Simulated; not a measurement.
# The vacancy V_Si in Si3N4 (P6_3/m) at charge −3, part 2 of 2

Wanted: the geometry of V_Si at charge −3 in Si3N4 (P6_3/m), and the states that it brings. We take a cell of 126 host atoms with 1 Si taken out.

Plane-wave PAW DFT, PBEsol and r2SCAN; relaxation and single points of a defect supercell at fixed charge in a uniform background.

So far: Starting point; Relaxation, PBEsol.

**2. Relaxation, PBEsol (continued)**

Level of this step: plane-wave PAW DFT, PBEsol; relaxation of all atoms of a defect supercell at fixed charge in a uniform background; PAW set soft_1.

The steps of the relaxation:

```
step  energy less that of the first step (eV)  largest force component (eV/Å)
   1                                   0.0000                          6.0011
   2                                  -4.3932                          3.6962
   3                                  -6.5540                          0.4503
   4                                  -6.4848                          1.5511
   5                                  -6.6417                          0.0901
   6                                  -6.6450                          0.0753
   7                                  -6.6454                          0.0272
   8                                  -6.6457                          0.0119
```

Relaxation step 4 was tried and not accepted.

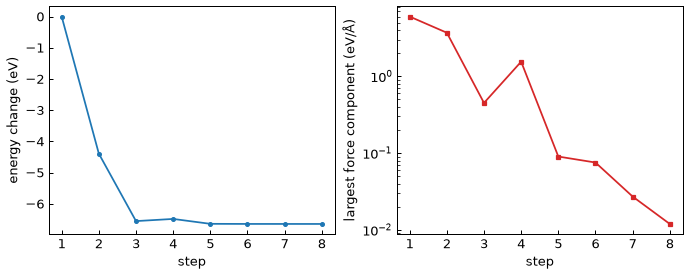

Energy and largest force along the relaxation.

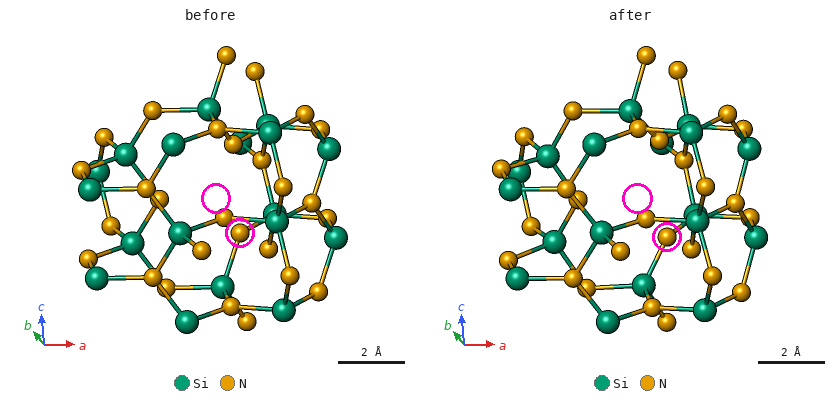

Before and after: the atoms that start within 5 Å of the centre. N70, which moves most, is ringed if it is among them. A ring with no atom in it marks the empty centre.

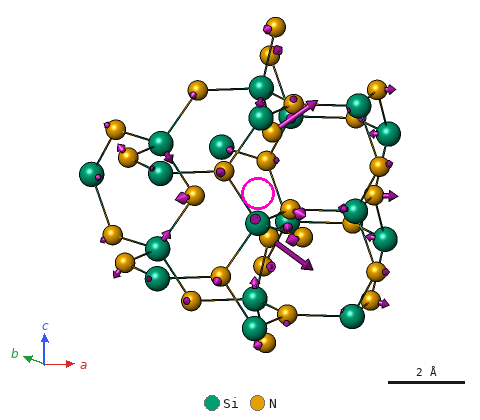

Displacements in the relaxation from the typed sites near the centre, exaggerated, the mean shift taken out; the longest in the cell stands for 0.22 Å. A ring marks the centre wherever it is empty.

The atoms that moved most (Å, from the sites as typed, ahead of the random displacement, the mean shift of all atoms taken out):

```
atom      dx      dy      dz  length
 N70   0.152   0.083  -0.129   0.216
N112   0.150   0.082   0.128   0.213
 N61   0.078  -0.057   0.000   0.096
 N66  -0.035  -0.073   0.000   0.081
 N75  -0.026  -0.076   0.000   0.081
 N82   0.070   0.023   0.000   0.073
Si90   0.029   0.011  -0.053   0.061
Si48   0.029   0.011   0.053   0.061
```

The largest force component ends at 0.0119 eV/Å, within the tolerance of 0.02 eV/Å. The energy fell by 6.65 eV, counted from the randomly displaced start.

Neighbours of the ideal centre at the end:

```
atom  distance (Å)
 N66         1.816
 N61         1.829
N112         1.892
 N70         1.897
Si85         2.850
 Si2         2.854
Si51         2.944
Si55         2.949
```

**3. Levels and charges at this geometry**

Defect states can disperse in a cell of this size, so the energy is taken again at a 2×2×2 shifted mesh, on the relaxed structure. This run also reports how far each state near the gap is spread, and the spin density at the nuclei.

The sampling is now a 2×2×2 shifted mesh.

qm3_M1.point/input.yaml

```yaml
crystal:
  checkpoint: "../qm3_M1.relax.run"
  host: checkpoint
total_charge: -3
basis:
  ecutwfc: 420
  xc_grid: 2
hamiltonian:
  xc: pbesol
  pseudopotentials: { kind: paw, paw: { folder: soft_1 }, xc_functional: pbe }
kpoints:
  mp_grid: { grid: [2, 2, 2], shift: [0.5, 0.5, 0.5] }
magnetization:
  spin_polarized: true
  initial_magnetization: 1
  spin_locking: { lock_magnetization: hard }
scf:
  occupations: { method: fermi_dirac, width: 0.01 }
  max_iter: 100
output:
  forces: true
  eigenvalues: true
  charged_corrections:
    epsilon: [4.29, 4.29, 4.37]
    static_epsilon: [8.29, 8.29, 8.25]
    defect_position: [0.352834, 0.473222, 0.583333]
  eigenstates: { localisation: true }
  populations: true
  efg: {}
checkpoint:
  read: "../qm3_M1.relax.run"
  write: "../qm3_M1.point.run"
  compress: false
  write_wavefunctions: false
  write_every: 100000
```

Run with:

```sh
$ dft run input.yaml --threads 4 --pin off --max-ram 15073MiB --backend cpu --events-out ev --progress --plain --runs-dir out
```

Numbers of over 12 decimals in the logs are rounded to 6 here.

The log of the run:

```text
[...]
crystal.checkpoint: the structure is that of <dir>, a `relax` run, at its step 8: its result, under pbesol at a charge of -3 e; 125 atoms read, 0 with a starting moment; crystal.structure_sha256 for this input is
[...]
Crystal: 125 atoms, lattice volume = 1318.628 Å³
Basis set: ecut = 420 eV, 25805 PW (Γ), exchange–correlation on 180×180×120 points (8 copies of the dense FFT grid, shifted against one another)
Bands: 413, of which v1, the nominal top of the filled ones, is band 288 counted from 1 (287 counted from 0)
Symmetry: 1 space group operations
[...]
k-points: 4 of 8 (time reversal used)
[...]
Stability of the state it starts from, as read at its close in the collinear treatment: not read negative (Ritz values of 1 − χ₀K, real part plus size of imaginary part, from 0.96 to 1.2, by its mixing steps under no symmetry); [...]
Starting moments: Σ|m| = 1 μB on 125 of 125 sites; this step starts from the density that it was given
[...]
iter 1 solved again at ethr=1.14e-7 eV; its pass at ethr=3.10e-3 eV (dr2=6.56e-4 eV) is discarded
[...]
SCF iter   9: F=-60306.022476 eV  HF=-60306.022476 eV  |F-HF|=2.47e-10  |Δ(HF+E_count)|=   3.29e-9  Δρ=1.44e-7 (↑1.01e-7 ↓1.44e-7)  dr2=7.35e-10  dr2_m=4.83e-11  M=1.000 μB ∫|m|=1.079 μB  ethr=1.57e-12  ⟨swp⟩=3.0  Hψ=5771  notcnv=0
SCF 1 converged in 9 iterations: F = -60306.022476 eV  dr2 = 7.35e-10
[...]
SCF converged after 9 iterations
[...]
Magnetization: 1.0000 μB (288.0000 up, 287.0000 down)
Absolute magnetization: 1.0804 μB (∫|ρ↑−ρ↓|, with the PAW one-centre terms)
[...]
Per-site moments (μB) at R_I (Å): [(6.683068102050497e-5, 0.712319), (0.000386487, 0.676815), (6.536403029882159e-5, 0.713242), [... 122 left out ...]
Free energy (F): -60306.022476 eV
[...]
Internal energy: -60306.022376 eV  (E = F + TS)
E sigma→0 (E₀):  -60306.022426 eV
Entropy (-TS):   -0.000100 eV (-0.001 meV/atom)
Fermi energy:    8.673446 (↑ 10.403949, ↓ 8.673446) eV
[...]
--- Forces (eV/Å), atoms counted from 1 ---
  atom   1  Si     0.00292763    -0.00189327    -0.00049371
  atom   2  Si    -0.00033104    -0.00714324    -0.00063753
  [... 45 atoms left out ...]
  atom  48  Si     0.00022996    -0.00432630    -0.00144908
  [... 2 atoms left out ...]
  atom  51  Si    -0.01107793    -0.01845973     0.00125505
  [... 3 atoms left out ...]
  atom  55  Si     0.01654085     0.01196674    -0.00093005
  [... 5 atoms left out ...]
  atom  61  N     -0.00839718     0.01347714    -0.00064982
  [... 4 atoms left out ...]
  atom  66  N      0.00681398     0.00216010    -0.00115876
  [... 3 atoms left out ...]
  atom  70  N     -0.00008532    -0.00117972     0.00394803
  [... 14 atoms left out ...]
  atom  85  Si    -0.00217453    -0.00445497     0.00185428
  [... 4 atoms left out ...]
  atom  90  Si    -0.00272297    -0.00288116     0.00103471
  [... 21 atoms left out ...]
  atom 112  N      0.00361587     0.00393733    -0.00036781
  [... 13 atoms left out ...]
  max |Σ_I F_I| component: 1.07e-5 eV/Å
--- PAW observables at the nuclei: V_zz in 10²¹ V/m², potentials from the cell's mean, atoms counted from 1 ---
  [... 2 lines on atoms farther from the defect left out ...]
  atom   2  Si V_zz =    -3.934096   η = 0.1537   by run symmetry: allowed
            electrostatic potential = -1360.592812 V   contact ρ = 12820.689002 e/Å³   contact ρ_s (e/Å³): all electrons -0.090206, valence -0.088162
  [... 90 lines on atoms farther from the defect left out ...]
  atom  48  Si V_zz =    -4.990324   η = 0.2479   by run symmetry: allowed
[...]
atom  51  Si V_zz =    -4.667981   η = 0.6956   by run symmetry: allowed
[...]
atom  55  Si V_zz =    -4.471507   η = 0.0420   by run symmetry: allowed
[...]
atom  61  N  V_zz =    -1.838228   η = 0.6286   by run symmetry: allowed
[...]
atom  66  N  V_zz =    +2.144408   η = 0.6667   by run symmetry: allowed
[...]
atom  70  N  V_zz =    -2.575270   η = 0.2816   by run symmetry: allowed
[...]
atom  85  Si V_zz =    -3.932389   η = 0.1539   by run symmetry: allowed
[...]
atom  90  Si V_zz =    -4.991761   η = 0.2488   by run symmetry: allowed
[...]
atom 112  N  V_zz =    -2.587046   η = 0.2761   by run symmetry: allowed
[...]
F Makov-Payne    = n/a  (the rows are of the electrons' constant alone; dft place-levels tells what screens the charge)
[...]
--- Band table (eV; the first three rows and the last of 8) ---
[...]
[... further k-points left out ...]
--- Löwdin populations: 125 sites ---
  site symbol       q [e]    m [muB]
     0     Si      2.6593     0.0001
     1     Si      2.6739    -0.0079
  [... 45 atoms left out ...]
    47     Si      2.6923    -0.0005
  [... 2 atoms left out ...]
    50     Si      2.6847    -0.0045
  [... 3 atoms left out ...]
    54     Si      2.6772    -0.0055
  [... 5 atoms left out ...]
    60      N      5.8055     0.3230
  [... 4 atoms left out ...]
    65      N      5.8770     0.0925
  [... 3 atoms left out ...]
    69      N      5.8587     0.2142
  [... 14 atoms left out ...]
    84     Si      2.6739    -0.0079
  [... 4 atoms left out ...]
    89     Si      2.6922    -0.0005
  [... 21 atoms left out ...]
   111      N      5.8584     0.2148
  [... 13 atoms left out ...]
  spilling = 0.014409 (of n_electrons = 575.000000)
```

Wall time 8.3 min (4 threads of Arm Neoverse V2, shared host); peak memory 9.8 GiB; 31 min of CPU time.

Under PBEsol at a 2×2×2 shifted mesh the largest force component on this structure is 0.02 eV/Å.

States next to the filling edge at the first k-point, on the run's own zero (eigenstates.tsv). The participation number counts the atoms that a state is spread over, of 125; bands count from 0.

```
spin  band  energy (eV)  occupation  participation  largest share on  share
down   281        7.960        1.00           10.3               N70   0.18
down   282        7.997        1.00            9.7               N66   0.25
down   283        8.159        1.00            7.2               N70   0.27
down   284        8.307        1.00            9.4               N61   0.20
down   285        8.555        1.00            6.9               N66   0.31
down   286        8.600        1.00            5.2               N61   0.41
down   287        8.751        0.00            7.2               N61   0.26
down   288       12.357        0.00           86.5               Si3   0.02
down   289       12.468        0.00           82.2              Si99   0.03
down   290       12.500        0.00          102.3              Si13   0.02
down   291       12.601        0.00           65.1              Si92   0.03
  up   282        7.883        1.00           15.4              N112   0.15
  up   283        8.023        1.00            6.7               N70   0.27
  up   284        8.090        1.00           11.1               N70   0.19
  up   285        8.265        1.00            5.3               N61   0.39
  up   286        8.346        1.00            6.8               N61   0.33
  up   287        8.446        1.00            6.8               N66   0.31
  up   288       12.355        0.00           86.6               Si3   0.02
  up   289       12.466        0.00           82.4              Si99   0.03
  up   290       12.497        0.00          102.8              Si13   0.02
  up   291       12.601        0.00           65.1              Si92   0.03
  up   292       12.676        0.00           74.8              Si86   0.03
```

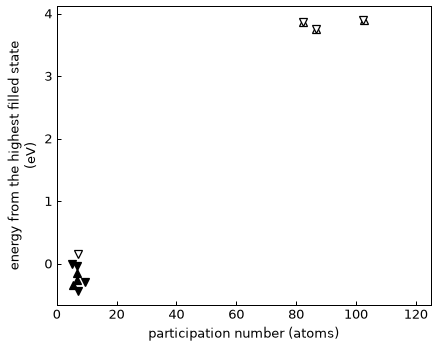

States next to the filling edge at the first k-point: energy against spread. Filled marks are occupied, open marks empty; triangles up and down are the spins.

Under PBEsol at the first k-point of a 2×2×2 shifted mesh, the highest filled state is spin down, spread over 5 of 125 atoms, and the lowest empty one, 0.15 eV above it, is spin down, spread over 7 of 125 atoms.

Valence electrons by atom (Löwdin), nearest atoms first, with the excess over far atoms of the same element, which can also hold differences between inequivalent host sites (the log counts sites from 0):

```
atom  distance from the centre (Å)  electrons  excess
 N66                          1.82      5.877  -0.038
 N61                          1.83      5.806  -0.110
N112                          1.89      5.858  -0.057
 N70                          1.90      5.859  -0.057
Si85                          2.85      2.674   0.014
 Si2                          2.85      2.674   0.014
Si51                          2.94      2.685   0.024
Si55                          2.95      2.677   0.017
```

The largest moments in the atoms' spheres: N61 0.20, N112 0.13, N70 0.13, N66 0.05, N29 0.03, N75 0.02 μB.

Isotropic hyperfine couplings from the contact spin densities (Fermi contact term with core polarisation, no dipolar part), the largest:

```
atom  isotope  distance from the centre (Å)  contact spin density (e/Å³)  A (MHz)
 N61      14N                          1.83                        0.683     32.7
N112      14N                          1.89                        0.349     16.7
 N70      14N                          1.90                        0.346     16.6
Si85     29Si                          2.85                      -0.0904     11.9
 Si2     29Si                          2.85                      -0.0902     11.9
Si51     29Si                          2.94                      -0.0647      8.5
Si55     29Si                          2.95                      -0.0483      6.4
Si90     29Si                          3.01                      -0.0298      3.9
Si48     29Si                          3.01                      -0.0297      3.9
Si46     29Si                          3.02                      -0.0259      3.4
```

**4. Single point, r2SCAN**

r2SCAN on the same structure is run to see how far the result rests on the functional, though not on the errors that semilocal functionals share; the sampling changes too, to one point at (¼, ¼, ¼), so differences hold both changes.

The sampling is now one point at (¼, ¼, ¼).

qm3_M1.r2scan/input.yaml

```yaml
crystal:
  checkpoint: "../qm3_M1.relax.run"
  host: checkpoint
total_charge: -3
basis:
  ecutwfc: 500
  xc_grid: 2
hamiltonian:
  xc: r2scan
  pseudopotentials: { kind: paw, paw: { folder: soft_1 } }
kpoints:
  mp_grid: { grid: [1, 1, 1], shift: [0.25, 0.25, 0.25] }
magnetization:
  spin_polarized: true
  initial_magnetization: 1
  spin_locking: { lock_magnetization: hard }
scf:
  occupations: { method: fermi_dirac, width: 0.01 }
  max_iter: 100
output:
  forces: true
  eigenvalues: true
  charged_corrections:
    epsilon: [4.29, 4.29, 4.37]
    static_epsilon: [8.29, 8.29, 8.25]
    defect_position: [0.352834, 0.473222, 0.583333]
checkpoint:
  write: "../qm3_M1.r2scan.run"
  compress: false
  write_wavefunctions: false
  write_every: 100000
```

The log of the run:

```text
[...]
Warning: This run holds its total moment fixed (magnetization.spin_locking.lock_magnetization: hard) and mixes its density by anderson or broyden (scf.mixing.algorithm, typed or taken by auto). [...]
[...]
Crystal: 125 atoms, lattice volume = 1318.628 Å³
Basis set: ecut = 500 eV, 33415 PW (Γ), exchange–correlation on 200×200×128 points (8 copies of the dense FFT grid, shifted against one another)
Bands: 413, of which v1, the nominal top of the filled ones, is band 288 counted from 1 (287 counted from 0)
Symmetry: 1 space group operations
[...]
k-points: 1
[...]
Starting moments: Σ|m| = 1 μB on 1 of 125 sites
[...]
--- Forces (eV/Å), atoms counted from 1 ---
  atom   1  Si    -0.06000150    -0.03294889    -0.00976674
  atom   2  Si     0.00948241     0.09389775     0.09363418
  [... 45 atoms left out ...]
  atom  48  Si     0.05559493     0.08077451     0.07713233
  [... 2 atoms left out ...]
  atom  51  Si    -0.14051809    -0.04987052     0.00318606
  [... 3 atoms left out ...]
  atom  55  Si     0.03276085     0.19977778     0.00277690
  [... 5 atoms left out ...]
  atom  61  N      0.33376622    -0.31030217    -0.00249731
  [... 4 atoms left out ...]
  atom  66  N     -0.30548391    -0.16914653     0.00072763
  [... 3 atoms left out ...]
  atom  70  N     -0.12849517     0.09700574    -0.28379255
  [... 14 atoms left out ...]
  atom  85  Si     0.00380169     0.08700369    -0.08149574
  [... 4 atoms left out ...]
  atom  90  Si     0.05176567     0.08075659    -0.07854608
  [... 21 atoms left out ...]
  atom 112  N     -0.12094641     0.09309969     0.28747003
  [... 13 atoms left out ...]
  max |Σ_I F_I| component: 1.36e-2 eV/Å
[...]
--- Band table (eV) ---
[...]
[key lines of the parts left out:]
SCF converged after 22 iterations
Magnetization: 1.0000 μB (288.0000 up, 287.0000 down)
Free energy (F): -61701.104470 eV
Fermi energy:    8.741276 (↑ 10.664602, ↓ 8.741276) eV
```

Run time: 4.1 min. Hardware: 4 threads; peak memory 6.7 GiB.

Under r2SCAN at one point at (¼, ¼, ¼) the largest force component on this structure is 0.33 eV/Å, so it isn't at rest in these settings. Filled and empty levels lie 0.21 eV apart, against 0.15 eV under PBEsol at the same k-points.

The largest moments in the atoms' spheres: N61 0.24, N112 0.13, N70 0.13, N66 0.06, N75 0.03, N29 0.02 μB.

From the caveats of place-levels on the PBEsol run of this state at a 2×2×2 shifted mesh, each cut to its opening words:

- charge −3 (1 μB): it parts from the run at its places by a charge that spreads by about 1.7 Å along one vector (1.5 Å or more is wide), by the spins about the atoms, where the [...]
- charge −3 (1 μB): the far atoms show a dipole or second moment of the defect's charge, for which the correction takes or leaves out 0.054 eV: further moments aren't read, and [...]

**5. What came out**

- charge: −3
- total moment: 1.00 μB, locked in the input
- energy gained in the first finished relaxation of this state as set up: 6.65 eV, from the randomly displaced start
- largest displacement from the ideal sites (PBEsol): 0.22 Å
- atoms nearest to the centre (PBEsol): N 1.82, N 1.83, N 1.89, N 1.90, Si 2.85, Si 2.85 Å
- correction by place-levels, image charge and alignment (PBEsol): 2.30 eV
- highest filled state at the first k-point: spin down, spread over 5 of 125 atoms
- lowest empty state at the first k-point: 0.15 eV above it, spin down, spread over 7 of 125 atoms
- largest moment in an atom's sphere: 0.20 μB on N61
- largest contact hyperfine coupling: 33 MHz (14N, N61)
- largest moment in an atom's sphere: 0.24 μB on N61

In words: At charge −3 the cell relaxes by 6.65 eV from its start (a figure that depends in part on that start) in its first finished relaxation; after the last one (PBEsol) atoms stand up to 0.22 Å from the ideal sites; at the first k-point the highest filled state is spread over 5 of 125 atoms and the lowest empty one lies 0.15 eV above it. place-levels (PBEsol) holds charge −3 at 1 μB, and puts (−2/−3) at 1.55 eV and (−3/−4) at 2.33 eV above the valence top, with a gap of 4.19 eV. The energy fell by 6.646 eV from the randomly displaced start; against the sites as typed, N70 ends farthest off, by 0.22 Å, once the mean shift is taken out. Against a neutral run at the same places, place-levels reads the difference in charge as wide (1.71 Å where it is widest against the cell, wide from 1.51 Å); the carrier so read can be that of either run. Keep in mind: the images are only 8.7 Å apart; PBEsol makes the gap too small and tends to spread out bound carriers.

[Logs are printed without paths, hosts, clocks, repeated set-up lines and the standing remarks that a program may print on its own settings, such as how far it seeks lower states.]

[Hosts, paths, dates, database ids (printed as entryN), source tags and the programs' standing remarks are cut or masked in the printed files.]

[A defect's name tells the site on which it was built; relaxed atoms can leave that site.]

[For some hosts the program warned that the k-mesh of the response run may be too coarse for force constants and the static dielectric constant; such warnings are not shown here.]
